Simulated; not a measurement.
# SiAsH (singlet): trial inputs and their diagnosis

2 inputs are run for SiAsH (singlet) as typed; the log has to tell whether the result can be used and what must change.

Computed with an electronic-structure code, Gaussian basis. Level: the settings change from run to run.

8 further runs of the same task are left out: 4 that didn't finish, 4 set aside as unsound or not needed.

### 1 What is computed

The geometry is a PBE0/def2-TZVP stationary point (not a proven minimum). No spin-orbit coupling is included. The filled d shell of As may be among the frozen orbitals whatever the setting's name suggests; the logs give the count.

3 atoms, charge 0, spin multiplicity 1.

Atoms are counted from 1 here; the program's logs count them from 0.

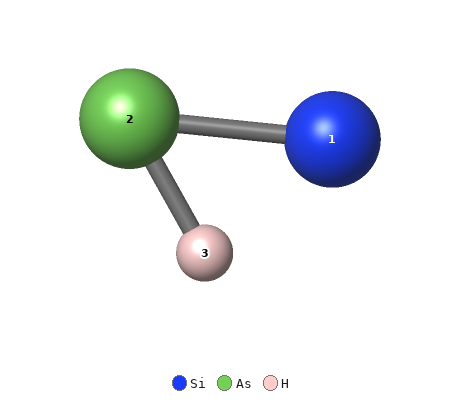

The structure; silicon blue, arsenic green, hydrogen pink; atoms are numbered from 1 in the order of the file.

### 2 Try 1

in.yaml

```yaml
crystal:
  periodic: [false, false, false]
  atoms:
    - {symbol: Si, position_ang: [0.000000, -0.026419, 1.559119]}
    - {symbol: As, position_ang: [0.000000, -0.007742, -0.589232]}
    - {symbol: H, position_ang: [0.000000, 1.311581, 0.354737]}
basis:
  gaussian: {orbitals: cc-pVDZ}
hamiltonian: {xc: r2scan}
correlation: {method: sc_nevpt2, electrons: outside_noble_gas, active_space: {window: {electrons: 2, orbitals: 2}}}
accuracy: high
```

Launch:

```sh
$ dft run in.yaml --threads 1 --pin off --events-out ev --progress --plain --max-ram 2393MiB
```

The program printed:

```text
Error: invalid value for `correlation.active_space`: it starts from restricted Hartree–Fock orbitals; set hamiltonian.xc: hf without magnetization.spin_polarized
```

It took 0.03 s on 1 thread of Arm Neoverse N1, shared host.

**Diagnosis.** The run was refused. An active space is asked on a functional's orbitals. Fix: start from Hartree-Fock.

### 3 Try 2

in.yaml

```yaml
crystal:
  periodic: [false, false, false]
  atoms:
    - {symbol: Si, position_ang: [0.300000, 0.292258, -0.539232]}
    - {symbol: As, position_ang: [0.000000, -0.007742, -0.589232]}
    - {symbol: H, position_ang: [0.000000, 1.311581, 0.354737]}
basis:
  gaussian: {orbitals: cc-pVDZ}
hamiltonian: {pseudopotentials: {relativity: none}}
correlation: {active_space: {window: {electrons: 2, orbitals: 5}}}
```

The command is unchanged.

The program printed:

```text
Functional definition: HF
  name "HF"
  cite "Fock, Z. Phys. 61, 126 (1930) doi:10.1007/BF01340294"
  parent pbe
  exchange = exact_x
  correlation = 0
571 factors; integrals over basis functions are off by at most 7.1e-4 eV
mean field evaluation 1: about -66981.9637 eV, gradient 9.7e1 eV
mean field evaluation 2: about -66982.2002 eV, gradient 9.7e1 eV
mean field evaluation 4: about -66991.3974 eV, gradient 2.3e0 eV
mean field evaluation 8: about -66991.4156 eV, gradient 1.0e-3 eV
a density is far from that of the atoms, so the factors are made again for it
657 factors; integrals over basis functions are off by at most 1.6e-4 eV
mean field evaluation 16: about -66991.4160 eV, gradient 2.2e-5 eV
mean field -66991.41598194 eV, -2461.8891289236 hartree, gradient 2.4e-6 eV, S^2 0.000000; 1 other end points of the search recorded, 0 dependent functions left out
reference -66991.41598194 eV, -2461.8891289236 hartree; 24, 24 occupied and 26, 26 virtual orbitals, 657 factors
state -66992.19711625 eV, -2461.9178350800 hartree
Total energy: -66992.19711625 eV, -2461.9178350800 hartree
```

Wall time 11 s (1 thread of Arm Neoverse N1, shared host).

**Diagnosis.** The run converged, which proves nothing about the input. One atom lies on top of another. The shortest distance is 0.43 Å, against 1.62 Å in the geometry of step 1. Its energy belongs to another geometry. Cure: restore its position.

### 4 How the runs ended

```tsv
try	level	ended	cause	time
1	NEVPT2(2,2)/cc-pVDZ	refused	an active space is asked on a functional's orbitals	0.03 s
2	CASSCF(2,5)/cc-pVDZ	converged	one atom lies on top of another	11 s
```

1 refused, 1 converged. The input that converges on a wrong geometry or spin is the dangerous one: no error points at it, so geometry and ⟨S²⟩ have to be checked.
